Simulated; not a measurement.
# Run report: VSi24C23, field-gradient calculation (part 3 of 3)

The same run, continued: VSi24C23 (defect cell, 48 atoms in the cell); DFT, PBE, plane-wave PAW, default files, scalar-relativistic, spin-polarised; cutoff 420 eV, 4×3×2 k-mesh, Fermi–Dirac smearing of 0.01 eV, collinear spins. The structure derives from an entry of the Crystallography Open Database. It belongs to a series of runs on one base structure; here: V on a C site, charge +0, host positions.

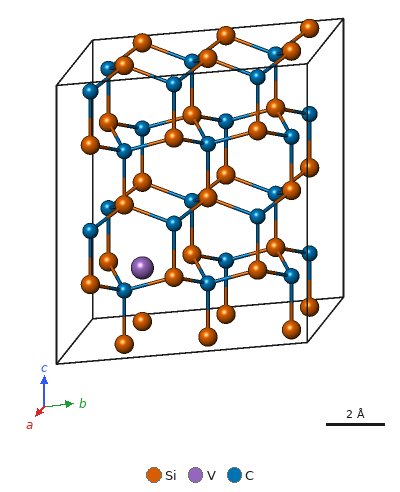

**Figure 1.** The input geometry (ball-and-stick view of the cell of the calculation, seen slightly off an axis). An atom can appear more than once, as a periodic image.

File populations.tsv:
```
# site	symbol	l	j	q_up	q_dn
# orbitals = lowdin
# n_electrons = 201.000000
# spilling = 0.010173
0	Si	0_3S	-	0.482410	0.488171
0	Si	1_3P	-	1.100007	1.108603
1	Si	0_3S	-	0.452136	0.452888
1	Si	1_3P	-	1.011599	1.013724
2	Si	0_3S	-	0.452668	0.452872
2	Si	1_3P	-	1.006328	1.006678
3	Si	0_3S	-	0.452503	0.451972
3	Si	1_3P	-	1.009500	1.006587
4	Si	0_3S	-	0.452926	0.453004
4	Si	1_3P	-	1.006333	1.007035
5	Si	0_3S	-	0.452631	0.452152
5	Si	1_3P	-	1.009781	1.007025
6	Si	0_3S	-	0.453479	0.453562
6	Si	1_3P	-	1.003738	1.004545
7	Si	0_3S	-	0.453145	0.452093
7	Si	1_3P	-	1.011600	1.005516
8	Si	0_3S	-	0.452419	0.452535
8	Si	1_3P	-	1.006791	1.006863
9	Si	0_3S	-	0.452484	0.452030
9	Si	1_3P	-	1.009235	1.006656
10	Si	0_3S	-	0.452614	0.452543
10	Si	1_3P	-	1.006546	1.007093
11	Si	0_3S	-	0.452709	0.452396
11	Si	1_3P	-	1.009609	1.007098
12	Si	0_3S	-	0.494829	0.496294
12	Si	1_3P	-	1.115745	1.048819
13	Si	0_3S	-	0.453845	0.452796
13	Si	1_3P	-	1.009729	1.004064
14	Si	0_3S	-	0.488886	0.492841
14	Si	1_3P	-	1.102698	1.076634
15	Si	0_3S	-	0.453441	0.453217
15	Si	1_3P	-	1.008257	1.006754
16	Si	0_3S	-	0.456735	0.456401
16	Si	1_3P	-	1.006623	0.998208
17	Si	0_3S	-	0.452309	0.452164
17	Si	1_3P	-	1.008348	1.007106
18	Si	0_3S	-	0.493731	0.495110
18	Si	1_3P	-	1.112720	1.053359
19	Si	0_3S	-	0.453750	0.452843
19	Si	1_3P	-	1.009522	1.004815
20	Si	0_3S	-	0.453612	0.453652
20	Si	1_3P	-	1.002885	1.003665
21	Si	0_3S	-	0.452188	0.452209
21	Si	1_3P	-	1.009945	1.008052
22	Si	0_3S	-	0.453967	0.453572
22	Si	1_3P	-	1.003991	1.004211
23	Si	0_3S	-	0.452208	0.452218
23	Si	1_3P	-	1.009101	1.007967
24	V	0_3S	-	0.965033	0.964847
24	V	0_4S	-	0.248313	0.238590
24	V	1_3P	-	2.917983	2.911712
24	V	2_3D	-	3.372280	1.652427
25	C	0_2S	-	0.581592	0.582363
25	C	1_2P	-	1.918847	1.919192
26	C	0_2S	-	0.591729	0.584484
26	C	1_2P	-	1.918263	1.881468
27	C	0_2S	-	0.581729	0.581024
27	C	1_2P	-	1.918668	1.915208
28	C	0_2S	-	0.592888	0.585845
28	C	1_2P	-	1.920212	1.876911
29	C	0_2S	-	0.581877	0.580929
29	C	1_2P	-	1.919484	1.914451
30	C	0_2S	-	0.603964	0.596292
30	C	1_2P	-	1.882164	1.856664
31	C	0_2S	-	0.582969	0.581393
31	C	1_2P	-	1.919346	1.910526
32	C	0_2S	-	0.588327	0.582810
32	C	1_2P	-	1.914695	1.893653
33	C	0_2S	-	0.581690	0.581100
33	C	1_2P	-	1.918345	1.915225
34	C	0_2S	-	0.590262	0.583264
34	C	1_2P	-	1.919030	1.886728
35	C	0_2S	-	0.581869	0.580931
35	C	1_2P	-	1.919153	1.914410
36	C	0_2S	-	0.590693	0.580958
36	C	1_2P	-	1.916413	1.878269
37	C	0_2S	-	0.589666	0.582330
37	C	1_2P	-	1.917896	1.881849
38	C	0_2S	-	0.589796	0.580148
38	C	1_2P	-	1.915348	1.878272
39	C	0_2S	-	0.587967	0.584487
39	C	1_2P	-	1.908347	1.893370
40	C	0_2S	-	0.581031	0.580680
40	C	1_2P	-	1.918593	1.916569
41	C	0_2S	-	0.580825	0.580518
41	C	1_2P	-	1.919593	1.916358
42	C	0_2S	-	0.591018	0.580594
42	C	1_2P	-	1.918146	1.875470
43	C	0_2S	-	0.589144	0.582848
43	C	1_2P	-	1.915261	1.886261
44	C	0_2S	-	0.581163	0.581070
44	C	1_2P	-	1.918438	1.917424
45	C	0_2S	-	0.580824	0.580782
45	C	1_2P	-	1.917769	1.917880
46	C	0_2S	-	0.581111	0.580902
46	C	1_2P	-	1.918746	1.917085
47	C	0_2S	-	0.580777	0.580656
47	C	1_2P	-	1.918467	1.917321
```

File rho_z.tsv:
```
# z_ang	rho[e/angstrom^3]	rho_spin[e/angstrom^3]
# format = dft-planar-average/11
# lattice	6.152000000	0.000000000	0.000000000
# lattice	-4.614000000	7.991682426	0.000000000
# lattice	0.000000000	0.000000000	10.096000000
# sites	48
# site	14	-0.000000000	1.775929428	0.000000000
# site	14	-0.000000000	1.775929428	5.048000000
# site	14	-1.538000001	4.439823570	0.000000000
# site	14	-1.538000001	4.439823570	5.048000000
# site	14	-3.076000000	7.103717712	0.000000000
# site	14	-3.076000000	7.103717712	5.048000000
# site	14	3.076000000	1.775929428	0.000000000
# site	14	3.076000000	1.775929428	5.048000000
# site	14	1.537999999	4.439823570	0.000000000
# site	14	1.537999999	4.439823570	5.048000000
# site	14	-0.000000000	7.103717712	0.000000000
# site	14	-0.000000000	7.103717712	5.048000000
# site	14	1.538000000	0.887964714	2.524000000
# site	14	1.538000000	0.887964714	7.572000000
# site	14	0.000000001	3.551858856	2.524000000
# site	14	0.000000001	3.551858856	7.572000000
# site	14	-1.538000000	6.215752998	2.524000000
# site	14	-1.538000000	6.215752998	7.572000000
# site	14	4.614000000	0.887964714	2.524000000
# site	14	4.614000000	0.887964714	7.572000000
# site	14	3.076000001	3.551858856	2.524000000
# site	14	3.076000001	3.551858856	7.572000000
# site	14	1.538000000	6.215752998	2.524000000
# site	14	1.538000000	6.215752998	7.572000000
# site	23	-0.000000000	1.775929428	1.943480000
# site	6	-0.000000000	1.775929428	6.991480000
# site	6	-1.538000001	4.439823570	1.943480000
# site	6	-1.538000001	4.439823570	6.991480000
# site	6	-3.076000000	7.103717712	1.943480000
# site	6	-3.076000000	7.103717712	6.991480000
# site	6	3.076000000	1.775929428	1.943480000
# site	6	3.076000000	1.775929428	6.991480000
# site	6	1.537999999	4.439823570	1.943480000
# site	6	1.537999999	4.439823570	6.991480000
# site	6	-0.000000000	7.103717712	1.943480000
# site	6	-0.000000000	7.103717712	6.991480000
# site	6	1.538000000	0.887964714	4.467480000
# site	6	1.538000000	0.887964714	9.515480000
# site	6	0.000000001	3.551858856	4.467480000
# site	6	0.000000001	3.551858856	9.515480000
# site	6	-1.538000000	6.215752998	4.467480000
# site	6	-1.538000000	6.215752998	9.515480000
# site	6	4.614000000	0.887964714	4.467480000
# site	6	4.614000000	0.887964714	9.515480000
# site	6	3.076000001	3.551858856	4.467480000
# site	6	3.076000001	3.551858856	9.515480000
# site	6	1.538000000	6.215752998	4.467480000
# site	6	1.538000000	6.215752998	9.515480000
0.000000	4.411077e-1	6.425250e-4
0.140222	3.578313e-1	1.482411e-4
0.280444	2.941066e-1	7.418055e-5
0.420667	2.535109e-1	4.541250e-4
0.560889	2.312519e-1	1.230521e-3
0.701111	2.204956e-1	2.358181e-3
0.841333	2.182373e-1	3.813552e-3
0.981556	2.267595e-1	5.655446e-3
1.121778	2.523580e-1	7.920190e-3
1.262000	3.048444e-1	1.117773e-2
1.402222	3.933360e-1	1.629843e-2
1.542444	5.171951e-1	2.237692e-2
1.682667	6.565105e-1	2.686843e-2
1.822889	7.747395e-1	2.849928e-2
1.963111	8.359812e-1	2.869618e-2
2.103333	8.215251e-1	2.914466e-2
2.243556	7.383062e-1	2.911354e-2
2.383778	6.155242e-1	2.687479e-2
2.524000	4.883147e-1	2.248307e-2
2.664222	3.816383e-1	1.759173e-2
2.804444	3.055379e-1	1.318997e-2
2.944667	2.575757e-1	9.304220e-3
3.084889	2.297074e-1	6.123267e-3
3.225111	2.150845e-1	3.806378e-3
3.365333	2.108474e-1	2.318151e-3
3.505556	2.185154e-1	1.577304e-3
3.645778	2.419303e-1	1.429073e-3
3.786000	2.847511e-1	1.723137e-3
3.926222	3.474037e-1	2.248589e-3
4.066444	4.244896e-1	2.684431e-3
4.206667	5.050032e-1	2.605702e-3
4.346889	5.761988e-1	1.942998e-3
4.487111	6.250843e-1	1.279948e-3
4.627333	6.369849e-1	1.119480e-3
4.767556	6.032264e-1	1.271271e-3
4.907778	5.314227e-1	1.380247e-3
5.048000	4.419563e-1	1.381802e-3
5.188222	3.564114e-1	1.296203e-3
5.328444	2.893805e-1	1.140879e-3
5.468667	2.451545e-1	9.483134e-4
5.608889	2.199919e-1	7.528061e-4
5.749111	2.079708e-1	5.791738e-4
5.889333	2.061474e-1	4.487403e-4
6.029556	2.158375e-1	3.696950e-4
6.169778	2.408023e-1	3.451454e-4
6.310000	2.847152e-1	3.704518e-4
6.450222	3.480221e-1	4.285912e-4
6.590444	4.253692e-1	4.840375e-4
6.730667	5.057847e-1	4.832974e-4
6.870889	5.766916e-1	4.167516e-4
7.011111	6.253979e-1	3.544107e-4
7.151333	6.373484e-1	3.505548e-4
7.291556	6.036352e-1	3.603530e-4
7.431778	5.317393e-1	3.414296e-4
7.572000	4.421278e-1	3.125189e-4
7.712222	3.564888e-1	3.159818e-4
7.852444	2.894074e-1	3.748915e-4
7.992667	2.451487e-1	4.854607e-4
8.132889	2.199471e-1	6.076105e-4
8.273111	2.078922e-1	6.935611e-4
8.413333	2.060529e-1	7.206843e-4
8.553556	2.157561e-1	7.008573e-4
8.693778	2.407696e-1	6.680076e-4
8.834000	2.847582e-1	6.525242e-4
8.974222	3.481539e-1	6.845032e-4
9.114444	4.255584e-1	7.934222e-4
9.254667	5.059558e-1	1.000720e-3
9.394889	5.766291e-1	1.316639e-3
9.535111	6.247197e-1	1.726794e-3
9.675333	6.357729e-1	2.027836e-3
9.815556	6.013869e-1	1.918734e-3
9.955778	5.295610e-1	1.354875e-3
```

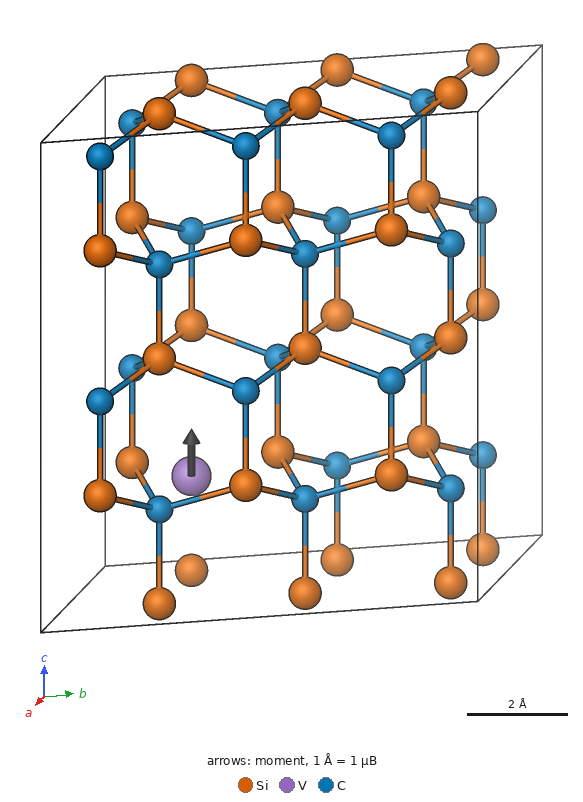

**Figure 2.** Magnetic moments of the sites as black arrows (ball-and-stick view of the cell of the calculation, seen slightly off an axis); small moments hardly show. The run is collinear, so the axis drawn is arbitrary. Site moments: V25 (0.99 μB). They are counted near the atoms and needn't add up to the moment of the cell. Atoms are counted from 1 in the order of the input.

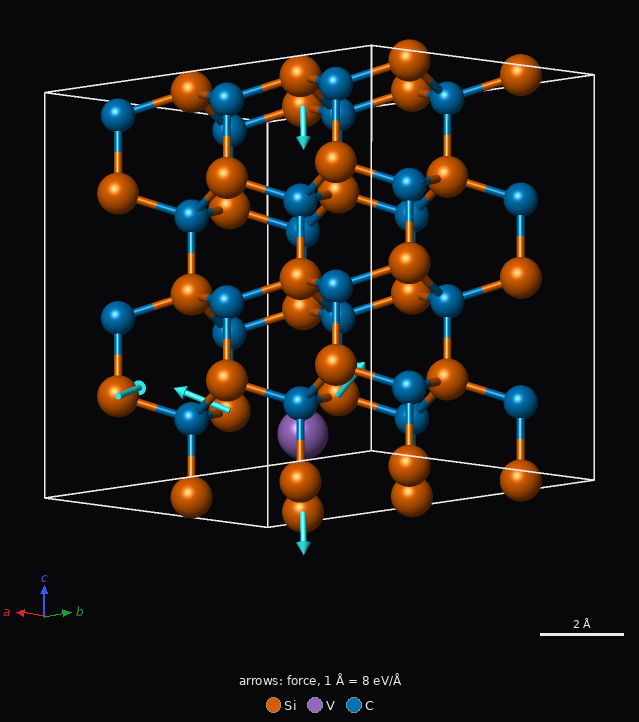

**Figure 3.** Forces on the atoms as teal arrows (ball-and-stick view of the cell of the calculation, seen at an oblique angle); the smallest are left out. The largest act on Si13 (11.85 eV/Å); Si19 (11.83 eV/Å); Si15 (11.76 eV/Å); Si1 (8.65 eV/Å). Atoms are counted from 1 in the order of the input and aren't labelled in the picture. The geometry is not a stationary point of this energy.

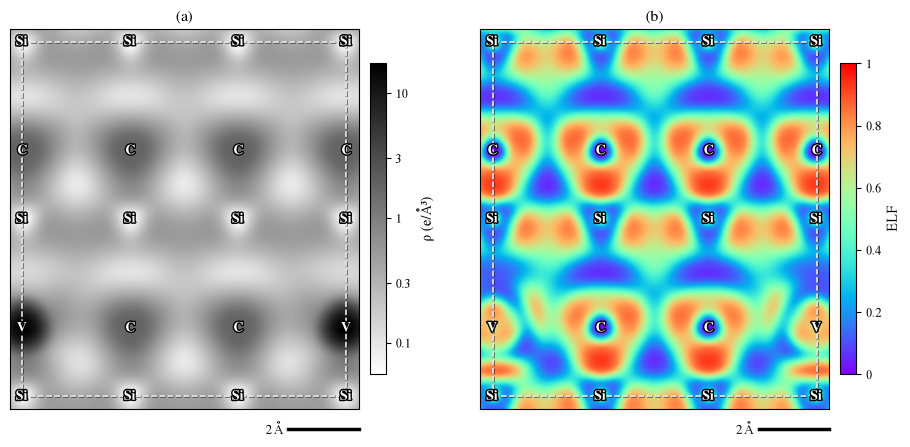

**Figure 4.** (a) valence charge density (pseudo); (b) ELF on the (100) plane of the calculation cell. The section cuts through Si, V and C sites. Si–C (1.94 Å): the density is about 0.81 e/Å³ at the midpoint; the ELF peaks at about 0.95 between the atoms, which marks localised, shared-pair bonding. V–Si (1.94 Å): the density is about 1.1 e/Å³ at the midpoint; the ELF is about 0.65 at the midpoint. Away from the nuclei the density in this plane falls to 0.09 e/Å³ at its lowest. The strong features right at V lie inside the PAW spheres (semicore, d or f shells) and say nothing about bonding. The fields are those of the smooth PAW valence density.

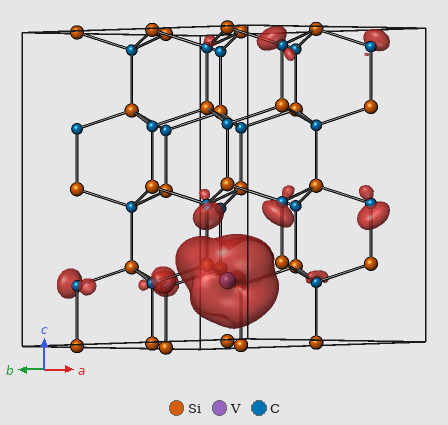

**Figure 5.** Isosurface of the magnetisation density (up minus down) at +0.02 e/Å³ (red), seen at an oblique angle. Sticks mark near contacts. The outline is the calculation cell. The largest spin moments sit on V: +1.0 μB in one cell of 48 atoms: a single local moment. The cell of the calculation (48 atoms) carries 2.5 μB net.

The run was set up as follows.

Input:
```yaml
crystal:
  lattice:
    - [6.152, 0.0, 0.0]
    - [-4.614, 7.991682426, 0.0]
    - [0.0, 0.0, 10.096]
  atoms:
    - { symbol: Si, position: [0.1666666666, 0.2222222222, 0.0] }
    - { symbol: Si, position: [0.1666666666, 0.2222222222, 0.5] }
    - { symbol: Si, position: [0.1666666666, 0.5555555556, 0.0] }
    - { symbol: Si, position: [0.1666666666, 0.5555555556, 0.5] }
    - { symbol: Si, position: [0.1666666666, 0.8888888889, 0.0] }
    - { symbol: Si, position: [0.1666666666, 0.8888888889, 0.5] }
    - { symbol: Si, position: [0.6666666666, 0.2222222222, 0.0] }
    - { symbol: Si, position: [0.6666666666, 0.2222222222, 0.5] }
    - { symbol: Si, position: [0.6666666666, 0.5555555556, 0.0] }
    - { symbol: Si, position: [0.6666666666, 0.5555555556, 0.5] }
    - { symbol: Si, position: [0.6666666666, 0.8888888889, 0.0] }
    - { symbol: Si, position: [0.6666666666, 0.8888888889, 0.5] }
    - { symbol: Si, position: [0.3333333334, 0.1111111111, 0.25] }
    - { symbol: Si, position: [0.3333333334, 0.1111111111, 0.75] }
    - { symbol: Si, position: [0.3333333334, 0.4444444444, 0.25] }
    - { symbol: Si, position: [0.3333333334, 0.4444444444, 0.75] }
    - { symbol: Si, position: [0.3333333334, 0.7777777778, 0.25] }
    - { symbol: Si, position: [0.3333333334, 0.7777777778, 0.75] }
    - { symbol: Si, position: [0.8333333334, 0.1111111111, 0.25] }
    - { symbol: Si, position: [0.8333333334, 0.1111111111, 0.75] }
    - { symbol: Si, position: [0.8333333334, 0.4444444444, 0.25] }
    - { symbol: Si, position: [0.8333333334, 0.4444444444, 0.75] }
    - { symbol: Si, position: [0.8333333334, 0.7777777778, 0.25] }
    - { symbol: Si, position: [0.8333333334, 0.7777777778, 0.75] }
    - { symbol: V, position: [0.1666666666, 0.2222222222, 0.1925], spin: 1.0 }
    - { symbol: C, position: [0.1666666666, 0.2222222222, 0.6925] }
    - { symbol: C, position: [0.1666666666, 0.5555555556, 0.1925] }
    - { symbol: C, position: [0.1666666666, 0.5555555556, 0.6925] }
    - { symbol: C, position: [0.1666666666, 0.8888888889, 0.1925] }
    - { symbol: C, position: [0.1666666666, 0.8888888889, 0.6925] }
    - { symbol: C, position: [0.6666666666, 0.2222222222, 0.1925] }
    - { symbol: C, position: [0.6666666666, 0.2222222222, 0.6925] }
    - { symbol: C, position: [0.6666666666, 0.5555555556, 0.1925] }
    - { symbol: C, position: [0.6666666666, 0.5555555556, 0.6925] }
    - { symbol: C, position: [0.6666666666, 0.8888888889, 0.1925] }
    - { symbol: C, position: [0.6666666666, 0.8888888889, 0.6925] }
    - { symbol: C, position: [0.3333333334, 0.1111111111, 0.4425] }
    - { symbol: C, position: [0.3333333334, 0.1111111111, 0.9425] }
    - { symbol: C, position: [0.3333333334, 0.4444444444, 0.4425] }
    - { symbol: C, position: [0.3333333334, 0.4444444444, 0.9425] }
    - { symbol: C, position: [0.3333333334, 0.7777777778, 0.4425] }
    - { symbol: C, position: [0.3333333334, 0.7777777778, 0.9425] }
    - { symbol: C, position: [0.8333333334, 0.1111111111, 0.4425] }
    - { symbol: C, position: [0.8333333334, 0.1111111111, 0.9425] }
    - { symbol: C, position: [0.8333333334, 0.4444444444, 0.4425] }
    - { symbol: C, position: [0.8333333334, 0.4444444444, 0.9425] }
    - { symbol: C, position: [0.8333333334, 0.7777777778, 0.4425] }
    - { symbol: C, position: [0.8333333334, 0.7777777778, 0.9425] }
magnetization:
  spin_polarized: true
kpoints:
  mp_grid: { grid: [4, 3, 2] }
scf:
  occupations: { method: fermi_dirac, width: 0.01 }
hamiltonian:
  xc: pbe
  pseudopotentials: { kind: paw }
output:
  forces: true
  stress: true
  populations: true
  efg: { quadrupole_moments_barn: { V: -0.052 }, contact_densities: true }
  write_density: true
  write_potential: true
  elf: true
  volumetric_format: npy
```

Run as:
```bash
dft run input.yaml --threads 4 --pin off --max-ram 8192MiB --backend cpu --events-out ev --progress --plain --runs-dir out
```

Key numbers:

| quantity | value |
| --- | --- |
| outcome | converged |
| electrons treated | 201 |
| free energy | −23935.9222 eV |
| Fermi energy | 10.668 eV |
| net moment of the cell | 2.50 μB |
| integrated absolute moment | 2.56 μB |
| pressure | 14.38 GPa |
| field gradient V_zz (10²¹ V/m²) | Si −4.77, Si 1.63, Si 1.73, Si 1.64, Si 1.74, Si 1.66, Si 1.89, Si 1.64 (the first 8 of 48 sites) |
| largest force (length of the vector) | 11.854 eV/Å |
| hardware | 4 threads of Arm Neoverse V2, 24 GiB of memory available, shared host |
| wall time | 2.1 min (CPU time 8.2 min) |
| peak memory | 2.7 GiB |

Notes:

Warnings of the run: no lower state was ruled out.
